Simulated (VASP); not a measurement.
# A few sheets of MgI2 in VASP, part 2 of 2

Aim: model a few sheets of MgI2 by a slab and find how far its highest filled level lies below the vacuum.

VASP 6.6.1; PBE with D3(BJ); plane waves and PAW (I, Mg).

So far. Step 2 (Relaxing the slab): The run ended after 4 ionic steps, 0.021 eV below its first step, once the forces on the free atoms met EDIFFG = -0.03.

## (3) Potential and states of the slab

A static run writes the electrostatic potential without exchange and correlation (LVHAR), which is flat in the vacuum and gives the level to count from. The dipole correction cancels the field that unlike faces would set up across the vacuum.

The input, INCAR:

```
SYSTEM = MgI2
PREC = Normal
ENCUT = 300
EDIFF = 1E-06
NELM = 120
ISMEAR = 0
SIGMA = 0.05
LREAL = .FALSE.
ALGO = Fast
GGA = PE
IVDW = 12
NBANDS = 32
LORBIT = 11
LWAVE = .FALSE.
LCHARG = .TRUE.
IDIPOL = 3
LDIPOL = .TRUE.
DIPOL = 0.5 0.5 0.5
LVHAR = .TRUE.
LVACPOTAV = .TRUE.
LELF = .TRUE.
NEDOS = 1500
```

The input, POSCAR:

```
MgI2
1.0
    4.1400000000      0.0000000000      0.0000000000
   -2.0700000000      3.5853451720      0.0000000000
    0.0000000000      0.0000000000     25.3200000000
I Mg
4 2
Direct
    0.3333333330      0.6666666670      0.7021439121
    0.6666666670      0.3333333330      0.5697870699
    0.3333333330      0.6666666670      0.4302129301
    0.6666666670      0.3333333330      0.2978560879
    0.0000000000      0.0000000000      0.6357756171
    0.0000000000      0.0000000000      0.3642243829
```

The input, KPOINTS:

```
Automatic mesh
0
Gamma
9 9 1
0 0 0
```

The input, KPOINTS_OPT:

```
Line mode
14
Line-mode
Reciprocal
  0.00000000   0.00000000   0.00000000 GAMMA
  0.50000000   0.00000000   0.00000000 M

  0.50000000   0.00000000   0.00000000 M
  0.33333333   0.33333333   0.00000000 K

  0.33333333   0.33333333   0.00000000 K
  0.00000000   0.00000000   0.00000000 GAMMA
```

The projector-augmented-wave data sets are I and Mg (PBE family, release 64).

Launch:

```sh
$ mpirun -np 2 vasp_std
```

Log:

```text
[banner, memory and clock lines left out]
running    2 mpi-ranks, on    1 nodes
 distrk:  each k-point on    2 cores,    1 groups
 distr:  one band on    1 cores,    2 groups

 POSCAR found type information on POSCAR I Mg
 POSCAR found :  2 types and       6 ions
 LDA part: xc-table for (Slater+PW92), standard interpolation
 POSCAR, INCAR and KPOINTS ok, starting setup
 FFT: planning ... GRIDC
 FFT: planning ... GRID_SOFT
 FFT: planning ... GRID
 WAVECAR not read
 entering main loop
       N       E                     dE             d eps       ncg     rms          rms(c)
DAV:   1     0.153036366515E+03    0.15304E+03   -0.73503E+03   768   0.475E+02
DAV:   2     0.205401780376E+01   -0.15098E+03   -0.14242E+03  1128   0.112E+02
DAV:   3    -0.150764488715E+02   -0.17130E+02   -0.17020E+02  1000   0.402E+01
DAV:   4    -0.157122080499E+02   -0.63576E+00   -0.63562E+00  1040   0.917E+00
DAV:   5    -0.157188735359E+02   -0.66655E-02   -0.66654E-02  1000   0.119E+00    0.564E+00
RMM:   6    -0.154655548735E+02    0.25332E+00   -0.22621E-01   842   0.135E+00    0.373E+00
RMM:   7    -0.154304058772E+02    0.35149E-01   -0.39517E-01   967   0.188E+00    0.749E-01
RMM:   8    -0.154145217058E+02    0.15884E-01   -0.38927E-02   880   0.665E-01    0.238E-01
RMM:   9    -0.154147214686E+02   -0.19976E-03   -0.28797E-03  1031   0.235E-01    0.924E-02
RMM:  10    -0.154146750772E+02    0.46391E-04   -0.48570E-04  1077   0.950E-02    0.463E-02
RMM:  11    -0.154146692511E+02    0.58261E-05   -0.89219E-05  1122   0.422E-02    0.775E-02
RMM:  12    -0.154147163738E+02   -0.47123E-04   -0.40601E-05   991   0.246E-02    0.227E-02
RMM:  13    -0.154147201314E+02   -0.37576E-05   -0.58233E-06  1003   0.101E-02    0.176E-02
RMM:  14    -0.154147369214E+02   -0.16790E-04   -0.25424E-06   921   0.536E-03    0.733E-03
RMM:  15    -0.154147540952E+02   -0.17174E-04   -0.20549E-06   931   0.391E-03    0.423E-03
RMM:  16    -0.154147632369E+02   -0.91417E-05   -0.58725E-07   880   0.214E-03    0.529E-03
RMM:  17    -0.154147684005E+02   -0.51636E-05   -0.13517E-07   805   0.125E-03    0.401E-03
RMM:  18    -0.154147732330E+02   -0.48324E-05   -0.88798E-08   807   0.111E-03    0.939E-04
RMM:  19    -0.154147749045E+02   -0.16716E-05   -0.21552E-08   671   0.741E-04    0.497E-04
RMM:  20    -0.154147756288E+02   -0.72423E-06   -0.25152E-08   637   0.715E-04
|                                                                             |
|           W    W    AA    RRRRR   N    N  II  N    N   GGGG   !!!           |
|           W    W   A  A   R    R  NN   N  II  NN   N  G    G  !!!           |
|           W    W  A    A  R    R  N N  N  II  N N  N  G       !!!           |
|           W WW W  AAAAAA  RRRRR   N  N N  II  N  N N  G  GGG   !            |
|           WW  WW  A    A  R   R   N   NN  II  N   NN  G    G                |
|           W    W  A    A  R    R  N    N  II  N    N   GGGG   !!!           |
|                                                                             |
|     Did not find any points to average over, which means that no vacuum     |
|     field-free region was found. Please increase the size of  your cell     |
|     in the dimension of the dipole correction to obtain accurate            |
|     workfunction values.                                                    |
|                                                                             |

   1 F= -.17044216E+02 E0= -.17044216E+02  d E =-.116542E-10
 Start KPOINTS_OPT (optional k-point list driver)
k-point batch [1-12\42]
       N       E                     dE             ncg
DAV:   1    -0.288593438921E+02   -0.30545E+04      768
DAV:   2    -0.186677492036E+04   -0.18379E+04     1064
DAV:   3    -0.208129778910E+04   -0.21452E+03     1032
DAV:   4    -0.208897013862E+04   -0.76723E+01     1040
DAV:   5    -0.208905517551E+04   -0.85037E-01     1048
DAV:   6    -0.208905818867E+04   -0.30132E-02     1056
DAV:   7    -0.208905825212E+04   -0.63451E-04     1024
DAV:   8    -0.208905825484E+04   -0.27233E-05      848
DAV:   9    -0.208905825503E+04   -0.18691E-06      648
[...]
k-point batch [37-42\42]
       N       E                     dE             ncg
DAV:   1     0.330228192366E+04   -0.50502E+03      392
DAV:   2     0.235626425307E+04   -0.94602E+03      552
DAV:   3     0.224160435742E+04   -0.11466E+03      528
DAV:   4     0.223770481446E+04   -0.38995E+01      504
DAV:   5     0.223766022740E+04   -0.44587E-01      536
DAV:   6     0.223765854410E+04   -0.16833E-02      512
DAV:   7     0.223765851010E+04   -0.34000E-04      536
DAV:   8     0.223765850869E+04   -0.14065E-05      424
DAV:   9     0.223765850859E+04   -0.10409E-06      352
```

It took 30 s on 2 MPI ranks of Intel Xeon 6975P-C (Granite Rapids), shared host; peak memory 0.37 GiB.

Parts of OUTCAR (step 3):

```text
The static configuration has the point symmetry D_3d.

 Found     12 irreducible k-points:

   k-points           NKPTS =     12   k-points in BZ     NKDIM =     12   number of bands    NBANDS=     32

   NELECT =      32.0000    total number of electrons

 E-fermi :  -1.4565

 k-point     1 :       0.0000    0.0000    0.0000
  band No.  band energies     occupation
    ...
     12      -1.9445      2.00000
     13      -1.7101      2.00000
     14      -1.7101      2.00000
     15      -1.6683      2.00000
     16      -1.6683      2.00000
     17       2.2625      0.00000
     18       2.7418      0.00000
     19       3.2258      0.00000
     20       3.2656      0.00000
     21       4.2746      0.00000
    ...

 k-point     2 :       0.1111    0.0000    0.0000
  band No.  band energies     occupation
    ...
     12      -2.0912      2.00000
     13      -2.0803      2.00000
     14      -1.8821      2.00000
     15      -1.7522      2.00000
     16      -1.6932      2.00000
     17       2.7208      0.00000
     18       3.0407      0.00000
     19       3.6905      0.00000
     20       3.7398      0.00000
     21       4.2753      0.00000
    ...

 Edisp (eV)   -1.62944

  Total      -0.30548    -0.30548    -0.12989     0.00000     0.00000     0.00000
  in kB      -1.30227    -1.30227    -0.55373     0.00000     0.00000     0.00000
  external pressure =       -1.05 kB  Pullay stress =        0.00 kB

 POSITION                                       TOTAL-FORCE (eV/Angst)
 -----------------------------------------------------------------------------------
     -0.00000      2.39023     17.77828         0.000000      0.000000     -0.016780
      2.07000      1.19512     14.42701        -0.000000     -0.000000     -0.016390
     -0.00000      2.39023     10.89299         0.000000      0.000000      0.016390
      2.07000      1.19512      7.54172        -0.000000     -0.000000      0.016780
      0.00000      0.00000     16.09784        -0.000000     -0.000000      0.019134
      0.00000      0.00000      9.22216         0.000000      0.000000     -0.019134
 -----------------------------------------------------------------------------------
    total drift:                                0.000000     -0.000000      0.000000

  FREE ENERGIE OF THE ION-ELECTRON SYSTEM (eV)
  ---------------------------------------------------
  free  energy   TOTEN  =       -17.0442157179 eV

  energy  without entropy=      -17.0442157179  energy(sigma->0) =      -17.04421572

 vacuum level on the upper side and lower side of the slab         4.694         4.694

 total charge
# of ion       s       p       d       tot
------------------------------------------
    1        1.506   2.825   0.012   4.343
    2        1.507   2.826   0.013   4.346
    3        1.507   2.826   0.013   4.346
    4        1.506   2.825   0.012   4.343
    5        0.139   0.113   0.028   0.280
    6        0.139   0.113   0.028   0.280
--------------------------------------------------
tot          6.303  11.528   0.107  17.938

[... 7 parts as in an earlier step ...]

[... 6 further parts left out ...]
```

Numbers from this step:

| Property | Result |
| --- | --- |
| electronic cycles | 20 |
| Fermi energy | -1.456 eV |
| least gap on mesh and path | 3.591 eV |
| least direct gap on mesh and path | 3.931 eV |
| vacuum levels | 4.694, 4.694 eV |
| ionisation potentials of the upper and lower face | 6.362, 6.362 eV |
| electron affinities of the upper and lower face | 2.772, 2.772 eV |

Electronic bands along the path, in eV, zero at the valence-band top; v1 is the highest filled band, c1 the lowest empty one:

| point | v4 | v3 | v2 | v1 | c1 | c2 | c3 | c4 |
| --- | --- | --- | --- | --- | --- | --- | --- | --- |
| Γ | -0.04 | -0.04 | 0.00 | 0.00 | 3.93 | 4.41 | 4.89 | 4.93 |
| M | -0.78 | -0.72 | -0.54 | -0.43 | 3.59 | 3.65 | 5.22 | 5.34 |
| K | -0.98 | -0.98 | -0.65 | -0.65 | 4.16 | 4.62 | 6.08 | 6.08 |
| Γ | -0.04 | -0.04 | 0.00 | 0.00 | 3.93 | 4.41 | 4.89 | 4.93 |

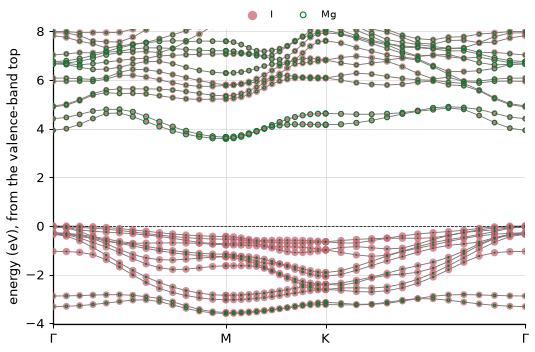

Electronic bands along the path; dots are coloured as in the legend, and their area grows with the weight.

The density of states has structure finer than the step of the table below, so its rows give means over 2 eV, whole bins alone (the curve runs from -12.0 to 10.7 eV). Peaks (eV: height): total -11.1: 22.2, -0.7: 15.7, -0.5: 20.5, 5.9: 15.0; I s -11.1: 16.7; I p -2.8: 3.75, -1.1: 5.82, -0.7: 8.48, -0.5: 11.4; I d 5.9: 1.21, 6.7: 1.14, 7.2: 1.28, 7.4: 1.23; Mg s 3.9: 0.698, 4.2: 1.04, 4.5: 1.33, 4.7: 0.853.

Means over bins of 0.080 eV. Table of density of states by energy, zero at the valence-band top; means over each step; values in states/eV/cell:

| energy (eV) | total | I s | I p | I d | Mg s | Mg p |
| --- | --- | --- | --- | --- | --- | --- |
| -10 | 0.0702 | 0.0531 | 6.4e-5 | 0 | 3.1e-5 | 6.1e-5 |
| -8 | 0 | 0 | 0 | 0 | 0 | 0 |
| -6 | 0 | 0 | 0 | 0 | 0 | 0 |
| -4 | 1.60 | 0.0306 | 0.543 | 0.00464 | 0.0920 | 0.00217 |
| -2 | 5.70 | 0.0458 | 2.51 | 0.0141 | 0.0367 | 0.0821 |
| 0 | 4.70 | 0.00668 | 2.60 | 0.00627 | 0.00282 | 0.0224 |
| 2 | 0 | 0 | 0 | 0 | 0 | 0 |
| 4 | 2.02 | 0.0553 | 0.280 | 0.106 | 0.347 | 0.0123 |
| 6 | 5.74 | 0.157 | 0.324 | 0.495 | 0.0232 | 0.241 |
| 8 | 7.08 | 0.0523 | 0.487 | 0.663 | 0.0187 | 0.290 |

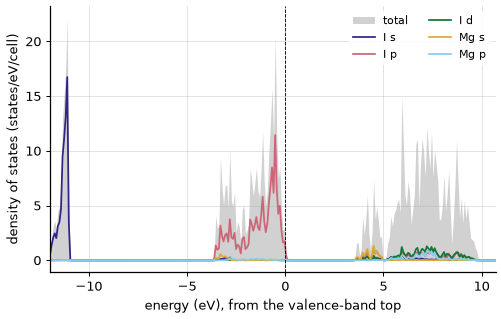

Density of states against energy.

The planar average of the electrostatic potential oscillates, so the rows of the table below give means over windows of 2.5 Å about each position, cut where the curve ends. Its maxima inside the range that stand out by 2 % of the span (Å: eV): 8.6: -0.660, 9.8: -0.718, 12.7: 5.56, 15.5: -0.718, 16.8: -0.660. Its minima: 7.6: -11.3, 9.3: -1.60, 10.9: -11.4, 14.4: -11.4, 16.1: -1.60, 17.7: -11.3.

Zero at the Fermi level. Planar average of the electrostatic potential against height; means over each step:

| height (Å) | planar average of the electrostatic potential (eV) |
| --- | --- |
| 0.0 | 6.15 |
| 2.5 | 6.15 |
| 5.0 | 5.99 |
| 7.5 | -4.15 |
| 10.0 | -4.67 |
| 12.5 | 2.60 |
| 15.0 | -5.17 |
| 17.5 | -4.84 |
| 20.0 | 5.74 |
| 22.5 | 6.15 |
| 25.0 | 6.15 |

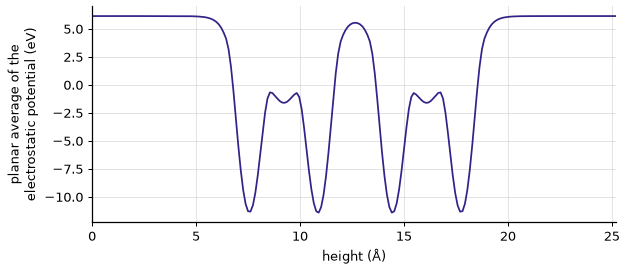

Planar average of the electrostatic potential, plotted against height.

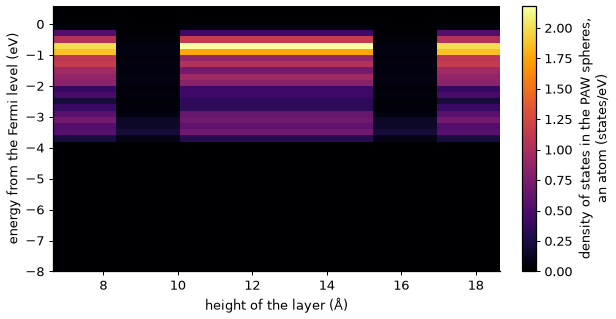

Density of states in the PAW spheres, an atom over height of the layer and energy from the Fermi level.

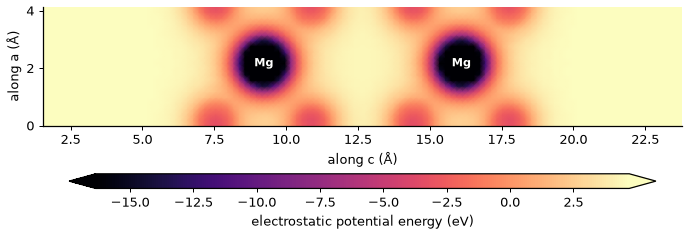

Electrostatic potential energy in the ca plane at fractional y = 0.000, with atoms of Mg within 0.2 Å of it. With pseudopotentials it is smooth inside the atoms' cores, unlike the true potential. The map starts off the cell's origin, so that atoms lie inside it. The far vacuum is left out of the map.

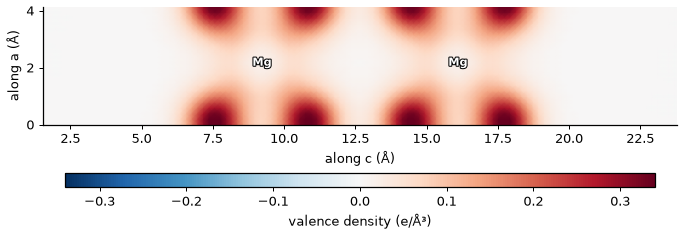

Valence density in the ca plane at fractional y = 0.000, with atoms of Mg within 0.2 Å of it. It is the smooth field of the valence electrons, not physical close to the nuclei. The map starts off the cell's origin, so that atoms lie inside it. The far vacuum is left out of the map.

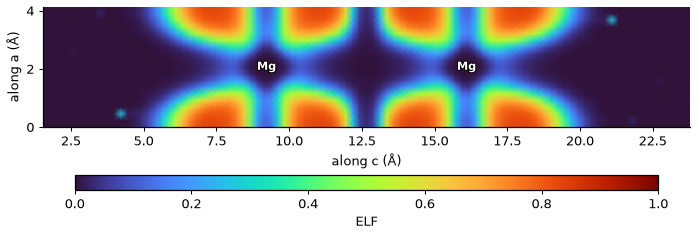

ELF in the ca plane at fractional y = 0.000, with atoms of Mg within 0.2 Å of it. It is the smooth field of the valence electrons, not physical close to the nuclei. The map starts off the cell's origin, so that atoms lie inside it. The far vacuum is left out of the map.

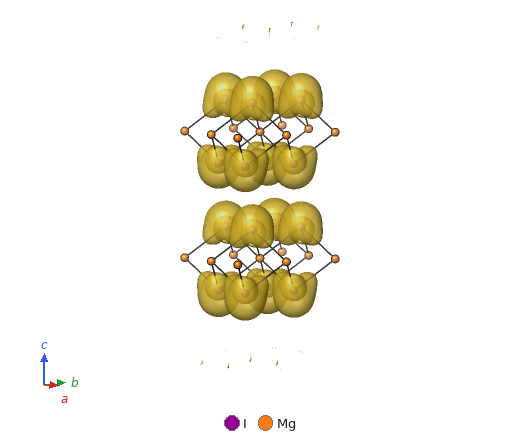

Surface of ELF = 0.85. 2×2×1 cells are drawn.

The map of layer states is cut here 0.5 eV above the Fermi level, so it leaves out the states above that.

The vacuum level lies 6.36 eV above the highest filled level at the upper face; both faces agree, as the slab has next to no dipole.

The program found no field-free point at its default tolerance, but its printed level agrees with the flat part of the planar average.

## (4) Putting the energies together

This step: slab, PBE + D3(BJ); plane waves and PAW (VASP 6.6.1).

Derived from the runs above.

Numbers from this step:

- ionisation potential at the upper face: 6.362 eV

## (5) What came out

```
ionisation potential of the clean slab : 6.36 eV
```

In words: The ionisation potential is 6.36 eV at both faces. The atom that ends on top (I) moved inwards by 0.04 Å, counted from the mean of all atoms. Semilocal band edges put the ionisation potential too low and the gap too small. Spin-orbit coupling is left out, which matters for the heavy elements here. The cell in the plane was kept as given and was not relaxed here. The slab has a gap, so the level below the vacuum is counted from the highest filled level.

[Lines on the potential files, build, host, timing and source positions are cut from VASP's logs without a mark.]

[Logs are printed without paths, hosts, clocks, repeated set-up lines and the standing remarks that a program may print on its own settings, such as how far it seeks lower states.]

[Hosts, paths, dates, database ids (printed as entryN), source tags and the programs' standing remarks are cut or masked in the printed files.]

[Runs that stopped without an error message from VASP are left out.]

[In band tables of VASP the shares of atoms and orbitals are scaled to a sum of 1 inside the atoms' spheres.]
